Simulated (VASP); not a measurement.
# Zone-centre vibrations of SnO₂

SnO₂ (space group P4₂/mnm, No. 136), with a = 4.831 Å and c = 3.243 Å. The modes were computed with PBE in VASP, at the computed lattice constants. Each line is drawn with a width of 10 cm⁻¹, chosen for the plot; the lines are those of transverse modes, and the longitudinal ones of polar modes lie higher.

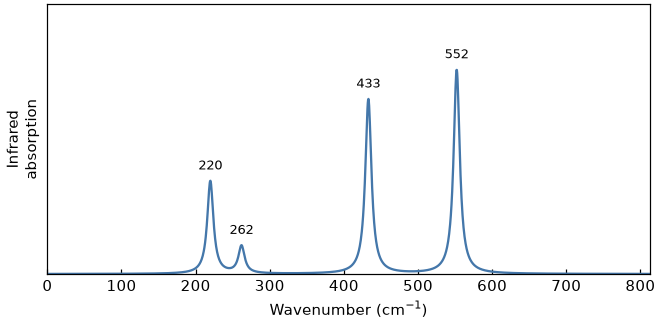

Of the 18 modes at the zone centre three are acoustic. The other 15 lie at 11 frequencies. The strongest infrared line is the one at 552.2 cm⁻¹.

```
frequency (cm⁻¹)  modes  infrared (strongest = 100)
           108.9      1                           0
           141.5      1                           0
           219.8      2                          45
           261.9      2                          13
           340.9      1                           0
           433.0      1                          86
           439.3      2                           0
           529.4      1                           0
           552.2      2                         100
           585.3      1                           0
           707.7      1                           0
```

Run time: 5.3 min on 4 MPI ranks of AMD EPYC 9R45 (Zen 5), shared host (VASP, DFPT phonons and dielectric response, PBE, SnO2, 6 atoms, k-mesh 6×6×6, cutoff 520 eV).
